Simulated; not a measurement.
**MnS (Pm-3m): the cell at rest**

Aim: bring MnS (Pm-3m) to small forces and stress, as phonons need.

Calculated with an electronic-structure code; DFT PBEsol, scalar-relativistic, plane waves, PAW; PAW set soft_1.

### Step 1. Starting point

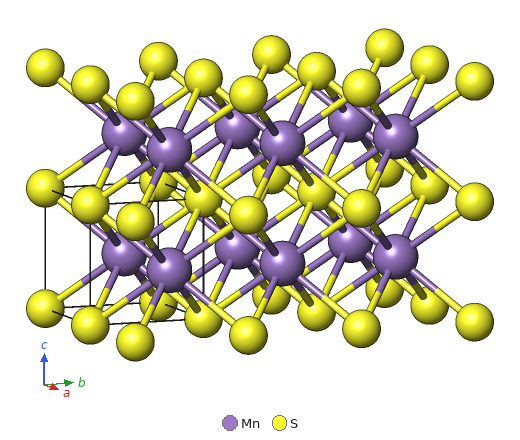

The cell as given, slightly off an axis (manganese light purple, sulfur yellow). 2×3×2 cells are drawn. Some periodic images of atoms are drawn too.

### Step 2. A magnetic order at the starting cell, 2 atoms

Phonons depend on the magnetic state, so simple orders are compared first, at the starting cell. This run starts ferromagnetic.

File input.yaml:

```yaml
crystal:
  lattice:
    - [3.09904, 0.0, 0.0]
    - [0.0, 3.09904, 0.0]
    - [0.0, 0.0, 3.09904]
  atoms:
    - { symbol: Mn, position: [0.5, 0.5, 0.5], spin: 4.0 }
    - { symbol: S, position: [0.0, 0.0, 0.0] }
kpoints:
  mp_grid: { grid: [10, 10, 10] }
hamiltonian:
  xc: pbesol
  pseudopotentials: { kind: paw, paw: { folder: soft_1 }, xc_functional: pbe }
scf:
  occupations: { method: gaussian, width: 0.05 }
  max_iter: 100
output:
  forces: true
  stress: true
  eigenvalues: true
  populations: true
magnetization:
  spin_polarized: true
```

Started as:

```console
> dft run input.yaml --threads 4 --pin off --max-ram 10240MiB --backend cpu --events-out ev --progress --plain --runs-dir out
```

Numbers of over 12 decimals in the logs are rounded to 6 here.

What it wrote:

```text
Engine: dft, aarch64-unknown-linux-gnu
Pseudopotentials: kind: paw
Pseudopotential: Mn, paw, valence charge 15, recommended cutoff 420 eV (normal), soft_1/Mn.paw
Pseudopotential: S, paw, valence charge 6, recommended cutoff 420 eV (normal), soft_1/S.paw
Functional definition: PBEsol
  exchange = pbesol_x
  correlation = pbesol_c
[...]
k-point 2 ↑: bands = [... 7 lower, 9.7345, 9.7345, 10.5780, 10.7557, 12.1520, 12.1520, 15.9824, 19.3661, ... 2 higher]
  k-point 55 ↓: bands = [... 7 lower, 6.9152, 14.5381, 14.5381, 14.8604, 14.8604, 14.8604, 15.6762, 15.6762, ... 2 higher]
--- Löwdin populations: 2 sites ---
  site symbol       q [e]    m [muB]
     0     Mn     14.3013     3.4333
     1      S      6.4848    -0.1613
  spilling = 0.010187 (of n_electrons = 21.000000)
[key lines of the parts left out:]
SCF converged after 12 iterations
Magnetization: 3.2835 μB (12.1417 up, 8.8583 down)
Free energy (F): -4753.728757 eV
Fermi energy:    12.634812 eV
P = ⅓ Tr σ = -13.5932 GPa (-135.932 kbar)
```

Wall time 3.2 s (4 threads of Arm Neoverse V1, shared host); peak memory 0.32 GiB.

Numbers from this step:

```yaml
magnetization: 3.283 μB
absolute_magnetization: 3.594 μB
site_moments: 3.296, -0.1388 μB
pressure: -13.59 GPa
volume_per_atom: 14.88 Å³
gap_on_the_k_mesh: 0 eV
```

The cell carries a net spin moment of 3.28 μB and an absolute one of 3.59 μB.

### Step 3. A magnetic order at the starting cell, 4 atoms

Phonons depend on the magnetic state, so simple orders are compared first, at the starting cell. This run starts antiferromagnetic, q = (0.5, 0.5, 0.5).

System of this step: MnS (Pm-3m). Symmetry: Pm-3m, No. 221, cubic system. Conventional cell: a = 3.099 Å, b = 3.099 Å, c = 3.099 Å, α = 90.00°, β = 90.00°, γ = 90.00°. Nearest to Mn lie 8 S at 2.68 Å. S has 8 Mn at 2.68 Å nearest. Farther neighbours and most contacts between anions are not listed.

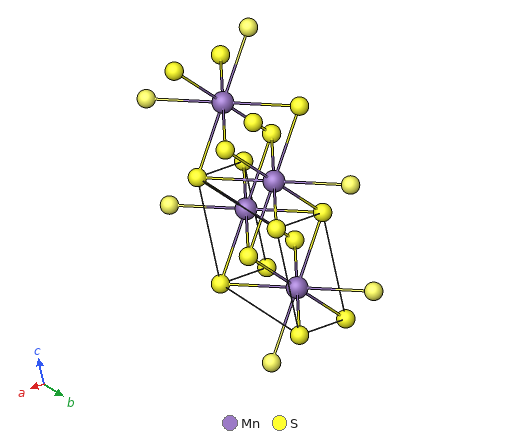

The cell of this step (manganese light purple, sulfur yellow). Bonds to atoms that aren't drawn are left out. 1×1×2 cells are drawn. Some periodic images of atoms are drawn too.

input.yaml, the sections that differ from step 2:

```yaml
crystal:
  lattice:
    - [3.09904, 3.09904, 0.0]
    - [3.09904, 0.0, 3.09904]
    - [3.09904, 0.0, -3.09904]
  atoms:
    - { symbol: Mn, position: [0.5, 0.25, 0.75], spin: 4.0 }
    - { symbol: Mn, position: [0.5, 0.75, 0.25], spin: -4.0 }
    - { symbol: S, position: [0.0, 0.0, 0.0] }
    - { symbol: S, position: [0.0, 0.5, 0.5] }
# kpoints, hamiltonian, scf, output, magnetization: as in step 2
```

What it wrote:

```text
[...]
Crystal: 4 atoms, lattice volume = 59.527 Å³
Basis set: ecut = 420 eV, 1211 PW (Γ), exchange–correlation on 60×60×60 points (8 copies of the dense FFT grid, shifted against one another)
Bands: 30, of which v1, the nominal top of the filled ones, is band 21 counted from 1 (20 counted from 0)
Symmetry: 48 space group operations
[...]
k-point 46 ↓: bands = [... 17 lower, 10.7064, 11.0135, 11.2923, 13.2631, 13.3695, 13.6509, 13.9372, 14.1027, ... 5 higher]
--- Löwdin populations: 4 sites ---
  site symbol       q [e]    m [muB]
     0     Mn     14.1683     3.9610
     1     Mn     14.1683    -3.9610
     2      S      6.6389     0.0000
     3      S      6.6389     0.0000
  spilling = 0.009180 (of n_electrons = 42.000000)
[key lines of the parts left out:]
SCF converged after 10 iterations
Magnetization: 0.0000 μB (21.0000 up, 21.0000 down)
Free energy (F): -9507.786389 eV
Fermi energy:    12.832484 eV
P = ⅓ Tr σ = -5.2680 GPa (-52.680 kbar)
```

Wall time 3.1 s (4 threads); peak memory 0.45 GiB.

Numbers from this step:

| Item | Value |
| --- | --- |
| absolute magnetization | 7.987 μB |
| site moments | 3.766, -3.766, -5.44e-17, 5.44e-17 μB |
| pressure | -5.268 GPa |

The cell carries a net spin moment of 0.00 μB and an absolute one of 7.99 μB, so the moments cancel.

### Step 4. A magnetic order at the starting cell, 4 atoms (run 2)

Phonons depend on the magnetic state, so simple orders are compared first, at the starting cell. This run starts antiferromagnetic, q = (0, 0, 0.5).

input.yaml, the sections that differ from step 3:

```yaml
crystal:
  lattice:
    - [3.09904, 0.0, 0.0]
    - [0.0, 3.09904, 0.0]
    - [0.0, 0.0, 6.19808]
  atoms:
    - { symbol: Mn, position: [0.5, 0.5, 0.25], spin: 4.0 }
    - { symbol: Mn, position: [0.5, 0.5, 0.75], spin: -4.0 }
    - { symbol: S, position: [0.0, 0.0, 0.0] }
    - { symbol: S, position: [0.0, 0.0, 0.5] }
kpoints:
  mp_grid: { grid: [10, 10, 6] }
# hamiltonian, scf, output, magnetization: as in step 3
```

What it wrote:

```text
[...]
Crystal: 4 atoms, lattice volume = 59.527 Å³
Basis set: ecut = 420 eV, 1173 PW (Γ), exchange–correlation on 48×48×90 points (8 copies of the dense FFT grid, shifted against one another)
Bands: 30, of which v1, the nominal top of the filled ones, is band 21 counted from 1 (20 counted from 0)
Symmetry: 16 space group operations
[...]
k-point 83 ↓: bands = [... 17 lower, 11.0308, 11.0308, 11.1107, 12.1964, 12.8715, 13.5229, 13.5229, 14.1087, ... 5 higher]
--- Löwdin populations: 4 sites ---
  site symbol       q [e]    m [muB]
     0     Mn     14.2082     3.8881
     1     Mn     14.2082    -3.8881
     2      S      6.5939    -0.0000
     3      S      6.5939    -0.0000
  spilling = 0.009426 (of n_electrons = 42.000000)
[key lines of the parts left out:]
SCF converged after 11 iterations
Magnetization: 0.0000 μB (21.0000 up, 21.0000 down)
Free energy (F): -9507.705619 eV
Fermi energy:    12.495540 eV
P = ⅓ Tr σ = -6.4970 GPa (-64.970 kbar)
```

Wall time 7.7 s (4 threads); peak memory 0.52 GiB; 28 s of CPU time.

The cell carries a net spin moment of 0.00 μB and an absolute one of 7.85 μB, so the moments cancel.

### Step 5. The orders compared

An antiferromagnetic start is carried into the relaxation if it ends more than 3 meV per atom below the ferromagnetic start.

Numbers from this step:

- start carried on: antiferromagnetic, q = (0.5, 0.5, 0.5)

Orders, by row:

```tsv
starting order	atoms	energy from the first start (meV/atom)	largest moment (μB)	gap on mesh (eV)	net moment of the cell (μB)	order kept
ferromagnetic	2	0	3.3	0	3.28	yes
antiferromagnetic, q = (0.5, 0.5, 0.5)	4	-82.1	3.77	0	0	yes
antiferromagnetic, q = (0, 0, 0.5)	4	-61.9	3.7	0	0	yes
```

The start carried on is the antiferromagnetic, q = (0.5, 0.5, 0.5) one.

### Step 6. A coarse first look

A quick single point on a coarse mesh tells whether the cell has a gap and how far it is from rest, which sets the k mesh and smearing that follow.

input.yaml, the sections that differ from step 4:

```yaml
crystal:
  lattice:
    - [3.09904, 3.09904, 0.0]
    - [3.09904, 0.0, 3.09904]
    - [3.09904, 0.0, -3.09904]
  atoms:
    - { symbol: Mn, position: [0.5, 0.25, 0.75], spin: 4.0 }
    - { symbol: Mn, position: [0.5, 0.75, 0.25], spin: -4.0 }
    - { symbol: S, position: [0.0, 0.0, 0.0] }
    - { symbol: S, position: [0.0, 0.5, 0.5] }
kpoints:
  mp_grid: { grid: [6, 6, 6] }
scf:
  occupations: { method: gaussian, width: 0.1 }
  lower_state_search: "off"
# hamiltonian, output, magnetization: as in step 4
```

What it wrote:

```text
[...]
Crystal: 4 atoms, lattice volume = 59.527 Å³
Basis set: ecut = 420 eV, 1211 PW (Γ), exchange–correlation on 60×60×60 points (8 copies of the dense FFT grid, shifted against one another)
Bands: 30, of which v1, the nominal top of the filled ones, is band 21 counted from 1 (20 counted from 0)
Symmetry: 48 space group operations
[...]
k-point 15 ↓: bands = [... 17 lower, 10.6526, 11.1690, 11.3540, 13.1788, 13.2311, 13.7020, 13.9280, 14.2233, ... 5 higher]
--- Löwdin populations: 4 sites ---
  site symbol       q [e]    m [muB]
     0     Mn     14.1703     3.9599
     1     Mn     14.1703    -3.9599
     2      S      6.6365     0.0000
     3      S      6.6365     0.0000
  spilling = 0.009200 (of n_electrons = 42.000000)
[key lines of the parts left out:]
SCF converged after 10 iterations
Magnetization: 0.0000 μB (21.0000 up, 21.0000 down)
Free energy (F): -9507.812521 eV
Fermi energy:    12.864102 eV
P = ⅓ Tr σ = -5.4092 GPa (-54.092 kbar)
```

Wall time 1.2 s (4 threads); peak memory 0.34 GiB; 3.5 s of CPU time.

This step gave:

* absolute magnetization: 7.986 μB
* site moments: 3.765, -3.765, -1.59e-17, 1.59e-17 μB
* pressure: -5.409 GPa

The coarse mesh shows no gap and a pressure of -5.4 GPa.

### Step 7. Relaxation

The cell and atoms are relaxed, since residual forces and stress would shift the frequencies.

File input.yaml:

```yaml
crystal:
  lattice:
    - [3.09904, 3.09904, 0.0]
    - [3.09904, 0.0, 3.09904]
    - [3.09904, 0.0, -3.09904]
  atoms:
    - { symbol: Mn, position: [0.5, 0.25, 0.75], spin: 4.14 }
    - { symbol: Mn, position: [0.5, 0.75, 0.25], spin: -4.14 }
    - { symbol: S, position: [0.0, 0.0, 0.0] }
    - { symbol: S, position: [0.0, 0.5, 0.5] }
kpoints:
  mp_grid: { grid: [14, 14, 14] }
hamiltonian:
  xc: pbesol
  pseudopotentials: { kind: paw, paw: { folder: soft_1 }, xc_functional: pbe }
scf:
  occupations: { method: gaussian, width: 0.1 }
output:
  forces: true
  stress: true
  eigenvalues: true
  populations: true
  write_density: true
  write_potential: true
  elf: true
  volumetric_format: npy
magnetization:
  spin_polarized: true
relax:
  adjacent_minimum: "off"
  f_tol: 0.005
  max_steps: 80
  cell: { stress_tol: 0.05 }
```

What it wrote:

```text
[...]
Crystal: 4 atoms, lattice volume = 59.527 Å³
Basis set: ecut = 420 eV, 1211 PW (Γ), exchange–correlation on 60×60×60 points (8 copies of the dense FFT grid, shifted against one another)
Bands: 31, of which v1, the nominal top of the filled ones, is band 21 counted from 1 (20 counted from 0)
Symmetry: 48 space group operations
[...]
k-points: 104 of 2744
[...]
Starting moments: Σ|m| = 8.28 μB on 2 of 4 sites
[...]
SCF iter   1: F=—  HF=-9506.777343 eV  |F-HF|=—  |Δ(HF+E_count)|=         —  Δρ=4.90e-2 (↑4.90e-2 ↓4.90e-2)  dr2=5.03e0  dr2_m=1.09e-1  M=0.000 μB ∫|m|=8.010 μB  β_m=0.30  ethr=3.10e-3  ⟨swp⟩=6.2  Hψ=13867  notcnv=0  defer=69
[...]
SCF iter  11: F=-9507.794210 eV  HF=-9507.794210 eV  |F-HF|=6.08e-9  |Δ(HF+E_count)|=  5.64e-11  Δρ=1.62e-6 (↑1.62e-6 ↓1.62e-6)  dr2=5.66e-9  dr2_m=1.05e-10  M=0.000 μB ∫|m|=7.982 μB  ethr=1.50e-10  ⟨swp⟩=12.9  Hψ=23470  notcnv=0
SCF 1 converged in 11 iterations: F = -9507.794210 eV  dr2 = 5.66e-9
[...]
relax step   1: F+E_penalty+E_count = -9507.79420975 eV  Δ(F+E_penalty+E_count) = +0.000e0 eV  max|allowed force component| = 1.134e-28 eV/Å  Δτ_max = 0.0000 Å  P = -5.411 GPa  Ω = 59.527 Å³  (11 SCF iters, dr2 threshold 1.00e-7 eV, accepted)
Crystal: 4 atoms, lattice volume = 56.445 Å³
Basis set: ecut = 420 eV, 1067 PW (Γ), exchange–correlation on 60×60×60 points (8 copies of the dense FFT grid, shifted against one another)
[...]
Starting moments: Σ|m| = 8.28 μB on 2 of 4 sites; this step starts from the density that it was given
[...]
iter 1 solved again at ethr=5.21e-5 eV; its pass at ethr=3.10e-3 eV (dr2=2.19e-2 eV) is discarded
[...]
SCF iter   8: F=-9507.874398 eV  HF=-9507.874398 eV  |F-HF|=2.90e-9  |Δ(HF+E_count)|=   3.45e-8  Δρ=2.77e-6 (↑2.77e-6 ↓2.77e-6)  dr2=1.11e-8  dr2_m=2.53e-10  M=0.000 μB ∫|m|=7.604 μB  ethr=4.59e-10  ⟨swp⟩=7.8  Hψ=21273  notcnv=0
SCF 2 converged in 8 iterations: F = -9507.874398 eV  dr2 = 1.11e-8
relax step   2: F+E_penalty+E_count = -9507.87439775 eV  Δ(F+E_penalty+E_count) = -8.019e-2 eV  max|allowed force component| = 3.403e-29 eV/Å  Δτ_max = 0.0000 Å  P = -2.690 GPa  Ω = 56.445 Å³  energy of the carried Pulay correction = +2.134e-3 eV  (8 SCF iters, dr2 threshold 4.00e-7 eV, accepted)
Crystal: 4 atoms, lattice volume = 53.698 Å³
[...]
SCF iter   8: F=-9507.902567 eV  HF=-9507.902567 eV  |F-HF|=2.03e-9  |Δ(HF+E_count)|=   1.04e-7  Δρ=3.94e-6 (↑3.94e-6 ↓3.94e-6)  dr2=8.63e-9  dr2_m=4.54e-9  M=0.000 μB ∫|m|=7.120 μB  ethr=9.52e-10  ⟨swp⟩=8.9  Hψ=22037  notcnv=0
SCF 3 converged in 8 iterations: F = -9507.902567 eV  dr2 = 8.63e-9
relax step   3: F+E_penalty+E_count = -9507.90256684 eV  Δ(F+E_penalty+E_count) = -2.817e-2 eV  max|allowed force component| = 4.601e-29 eV/Å  Δτ_max = 0.0000 Å  P = -0.437 GPa  Ω = 53.698 Å³  energy of the carried Pulay correction = +4.134e-3 eV  (8 SCF iters, dr2 threshold 4.00e-7 eV, accepted)
[...]
relax step   4: F+E_penalty+E_count = -9507.90376925 eV  Δ(F+E_penalty+E_count) = -1.202e-3 eV  max|allowed force component| = 5.437e-28 eV/Å  Δτ_max = 0.0000 Å  P = -0.097 GPa  Ω = 53.195 Å³  energy of the carried Pulay correction = +4.510e-3 eV  (7 SCF iters, dr2 threshold 4.00e-7 eV, accepted)
[...]
relax step   5: F+E_penalty+E_count = -9507.90392578 eV  Δ(F+E_penalty+E_count) = -1.565e-4 eV  max|allowed force component| = 5.174e-29 eV/Å  Δτ_max = 0.0000 Å  P = -0.005 GPa  Ω = 53.049 Å³  energy of the carried Pulay correction = +4.621e-3 eV  (7 SCF iters, dr2 threshold 2.34e-8 eV, accepted)
[...]
SCF iter  11: F=-9507.899033 eV  HF=-9507.899033 eV  |F-HF|=1.82e-12  |Δ(HF+E_count)|=  5.46e-12  Δρ=6.57e-9 (↑6.57e-9 ↓6.57e-9)  dr2=4.55e-14  dr2_m=5.18e-15  M=0.000 μB ∫|m|=6.975 μB  ethr=1.00e-12  ⟨swp⟩=5.9  Hψ=15305  notcnv=0
SCF 6 converged in 11 iterations: F = -9507.899033 eV  dr2 = 4.55e-14
relax step   6: F+E_penalty+E_count = -9507.89903262 eV  Δ(F+E_penalty+E_count) = +4.893e-3 eV  max|allowed force component| = 2.883e-29 eV/Å  Δτ_max = 0.0000 Å  P = +0.008 GPa  Ω = 53.049 Å³  stress off target by 8.35e-3 GPa  SCF on the basis re-selected at this cell (its energy is not comparable with the rows above)  (11 SCF iters)
basis re-selected at this cell: Δ(F+E_penalty+E_count) = +4.893e-3 eV, ΔP = +0.013 GPa vs the last step (what re-selecting the basis moved, of the pressure what is left beyond the Pulay correction that the steps carried, after the strain that the cell walked since its last selection, with what the two solves' SCF thresholds leave and, on support functions, any second-order correction that the steps lacked; it is no m [...]
SCF converged after 11 iterations
Magnetization: 0.0000 μB (21.0000 up, 21.0000 down)
Absolute magnetization: 6.9755 μB (∫|ρ↑−ρ↓|, with the PAW one-centre terms)
[...]
Per-site moments (μB) at R_I (Å): [(3.261827, 1.065375), (-3.261827, 1.065375), (5.919670878935003e-17, 1.065375), (-5.919670878935019e-17, 1.065375)]
Free energy (F): -9507.899033 eV
[...]
Internal energy: -9507.885112 eV  (E = F + TS)
E sigma→0 (E₀):  -9507.892072 eV
Entropy (-TS):   -0.013921 eV (-3.480 meV/atom)
Fermi energy:    14.786495 eV
[...]
--- Stress (GPa, compression-positive) ---
        0.008348       0.000000       0.000000
       -0.000000       0.008348       0.000000
       -0.000000      -0.000000       0.008348
  P = ⅓ Tr σ = 0.0083 GPa (0.083 kbar)
--- Band table (eV; the first three rows and the last of 208) ---
  k-point 0 ↑: bands = [... 17 lower, 12.9418, 13.6856, 13.6856, 13.6856, 15.4589, 15.4589, 16.4704, 16.4704, ... 6 higher]
  k-point 1 ↑: bands = [... 17 lower, 12.8924, 13.7317, 13.7317, 13.8034, 15.3510, 15.3510, 16.0276, 16.5278, ... 6 higher]
  k-point 2 ↑: bands = [... 17 lower, 12.7498, 13.7207, 13.8452, 13.8452, 15.1560, 15.1560, 15.5859, 16.6067, ... 6 higher]
  k-point 103 ↓: bands = [... 17 lower, 12.9756, 13.0393, 13.1522, 15.3515, 15.5236, 15.6112, 15.9156, 16.0951, ... 6 higher]
--- Relaxed structure (5 steps of the walk, 5 accepted, 1 SCFs on fresh bases) ---
  F+E_penalty+E_count = -9507.89903262 eV   max|allowed force component| = 2.883e-29 eV/Å   (the final SCF, on the basis selected at the relaxed cell)
  cell:  # Å, volume = 53.0486 Å³
    - [2.982276, 2.982276, 0]
    - [2.982276, 0, 2.982276]
    - [2.982276, 0, -2.982276]
  atoms:
    - { symbol: Mn, position: [0.500000, 0.250000, 0.75] }
    - { symbol: Mn, position: [0.500000, 0.75, 0.25] }
    - { symbol: S, position: [0, 0, 0] }
    - { symbol: S, position: [0, 0.5, 0.5] }
--- Löwdin populations: 4 sites ---
  site symbol       q [e]    m [muB]
     0     Mn     14.2961     3.4566
     1     Mn     14.2961    -3.4566
     2      S      6.4784     0.0000
     3      S      6.4784     0.0000
  spilling = 0.010738 (of n_electrons = 42.000000)
```

Elapsed: 25 s, on 4 threads; peak memory 0.57 GiB.

Relaxation path:

```tsv
step	energy less that of the first step (eV)	largest force component (eV/Å)	pressure (GPa)	volume (Å³)
1	0.0000	0.0000	-5.41	59.53
2	-0.0802	0.0000	-2.69	56.44
3	-0.1084	0.0000	-0.44	53.70
4	-0.1096	0.0000	-0.10	53.20
5	-0.1097	0.0000	0.00	53.05
6*	-0.1048	0.0000	0.01	53.05
```

Relaxation steps marked * repeat the geometry before them on a plane-wave basis chosen anew for their cell, so energy and pressure can jump there.

The run keeps the 48 symmetry operations that it works with, so distortions that break them were not tested.

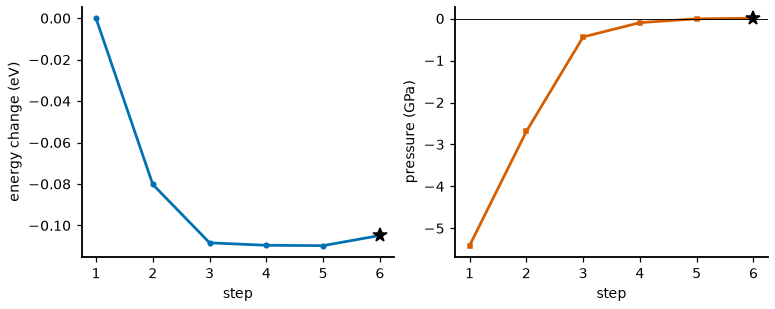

Energy and pressure along the relaxation. Stars mark steps on a basis chosen anew.

```tsv
cell as run	before	after	change
a (Å)	4.383	4.218	-3.8 %
b (Å)	4.383	4.218	-3.8 %
c (Å)	4.383	4.218	-3.8 %
volume (Å³/atom)	14.88	13.26	-10.9 %
```

The relaxed structure:

```xyz
4
Lattice="2.9823 2.9823 0.0000 2.9823 0.0000 2.9823 2.9823 0.0000 -2.9823" Properties=species:S:1:pos:R:3 pbc="T T T"
Mn    4.4734    1.4911   -1.4911
Mn    4.4734    1.4911    1.4911
S     0.0000    0.0000    0.0000
S     2.9823    0.0000    0.0000
```

This step gave:

| Quantity | Value |
| --- | --- |
| absolute magnetization | 6.976 μB |
| site moments | 3.262, -3.262, 5.92e-17, -5.92e-17 μB |
| pressure | 0.008348 GPa |
| volume per atom | 13.26 Å³ |

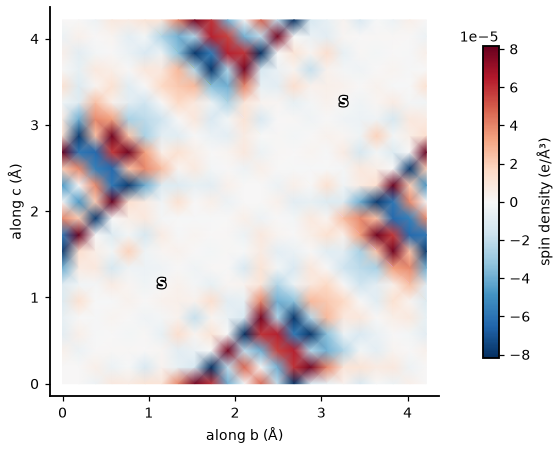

Spin density in the bc plane at fractional x = 0.000, with atoms of S within 0.2 Å of it. The map starts off the cell's origin, so that atoms lie inside it.

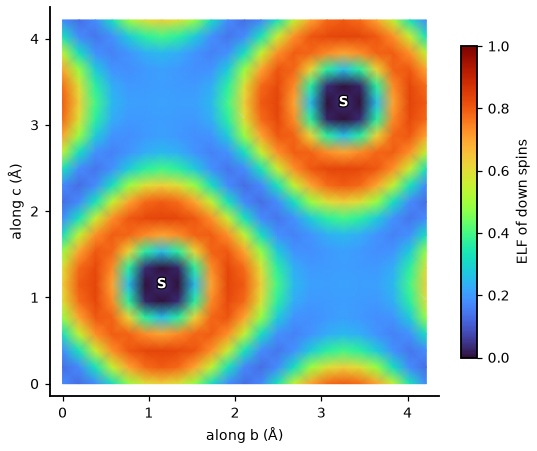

ELF of down spins in the bc plane at fractional x = 0.000, with atoms of S within 0.2 Å of it. It is the smooth field of the valence electrons, not physical close to the nuclei. The map starts off the cell's origin, so that atoms lie inside it.

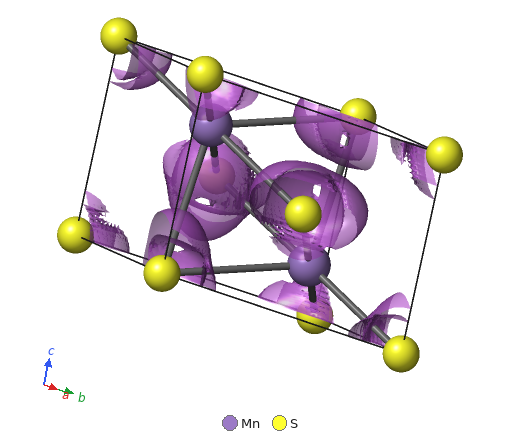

Surface of ELF of down spins = 0.8. Bonds to atoms that aren't drawn are left out.

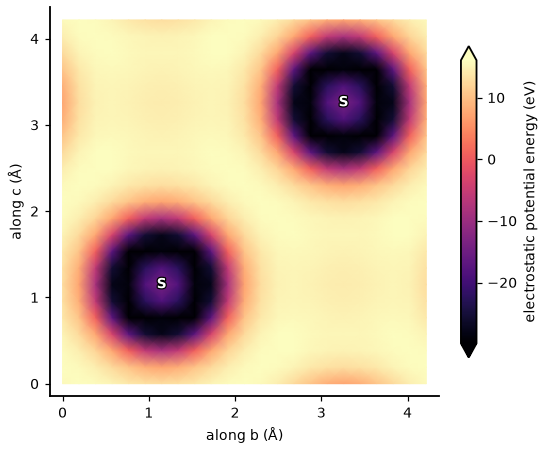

Electrostatic potential energy in the bc plane at fractional x = 0.000, with atoms of S within 0.2 Å of it. With pseudopotentials it is smooth inside the atoms' cores, unlike the true potential. The map starts off the cell's origin, so that atoms lie inside it.

In this step the volume went from 14.88 to 13.26 Å³/atom.

(Continued in part 2 of 2.)

[Logs are printed without paths, hosts, clocks, repeated set-up lines and the standing remarks that a program may print on its own settings, such as how far it seeks lower states.]

[Hosts, paths, dates, database ids (printed as entryN), source tags and the programs' standing remarks are cut or masked in the printed files.]
